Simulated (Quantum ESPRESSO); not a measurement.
The O K edge of atom 5 in LiTi2O4 (Fd-3m), with 3 Ti at 1.98 Å and 1 Li at 2.03 Å (distorted tetrahedral, site symmetry 3m), was computed in 2 ways: excited-electron core hole (neutral cell) and no core hole. Program and functional: Quantum ESPRESSO XSpectra, PBEsol, Lorentzian half width 0.3 eV up to 4 eV, rising linearly to 2.5 eV at 25 eV; cells of 14 atoms.

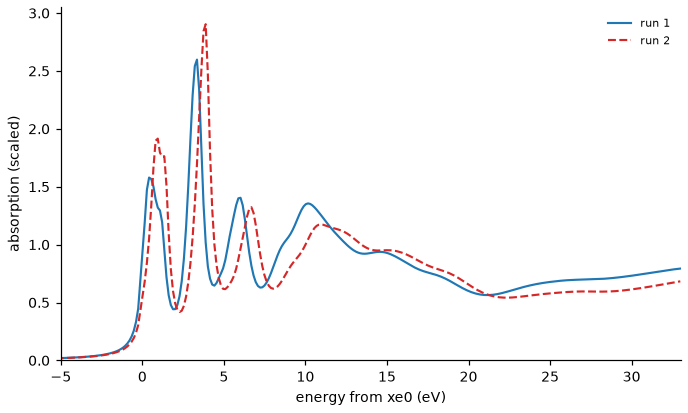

Each run is counted from its own lowest empty level or Fermi level and scaled to a mean of 1 over its first 20 eV.

Question: Which run is which?

Run 1: excited-electron core hole (neutral cell) (area from −2 to 6 eV 7.4, main maxima 0.4 eV (1.58), 3.3 eV (2.60), 6.0 eV (1.40) and 10.2 eV (1.36)). Run 2: no core hole (area from −2 to 6 eV 7.3, main maxima 0.9 eV (1.92), 3.9 eV (2.90), 6.7 eV (1.32) and 11.0 eV (1.17)). With each curve scaled to its own mean, the area from −2 to 6 eV with the hole is 7.4 against 7.3, and the centre of weight from −1 to 20 eV moves by -0.1 eV (first and strongest maxima below 20 eV: 0.9 eV (1.92), 3.9 eV (2.90) and 6.7 eV (1.32) without the hole, 0.4 eV (1.58), 3.3 eV (2.60) and 6.0 eV (1.40) with it); the shape changes all the same, by 37 % r.m.s.

Measured cost of this study's runs, whether or not they are used above (PBEsol, LiTi2O4, 14 atoms, cutoff 52 Ry), on shared hosts:

| program | run | k-mesh | core hole | hardware | wall time |
| --- | --- | --- | --- | --- | --- |
| Quantum ESPRESSO's pw.x | SCF | 6×6×6 | – | 4 MPI ranks of Intel Xeon 6975P-C (Granite Rapids) | 1.9 min |
| Quantum ESPRESSO's xspectra.x | a stored spectrum broadened anew | 6×6×6 | – | 1 thread of Intel Xeon 6975P-C (Granite Rapids) | 2.9 s |
| Quantum ESPRESSO's pw.x | SCF | 5×5×5 | XCH | 4 MPI ranks of Intel Xeon 6975P-C (Granite Rapids) | 82 s |
| Quantum ESPRESSO's xspectra.x | a stored spectrum broadened anew | 6×6×6 | XCH | 1 thread of Intel Xeon 6975P-C (Granite Rapids) | 2.9 s |

Each time is that of one step. Some steps read the files of earlier runs, which need not all be listed here.

[Hosts, paths, dates, database ids (printed as entryN), source tags and the programs' standing remarks are cut or masked in the printed files.]

[Lists of maxima count a maximum above −3 eV only where it reaches 4 % of the highest in the window and stands out from its surroundings by 2 % of it (1.5 % where it reaches 55 %); shoulders and weaker maxima are passed over, and of the rest the first, up to two pre-edge ones and the few strongest are named.]

[This study's Quantum ESPRESSO runs used version 7.5.]
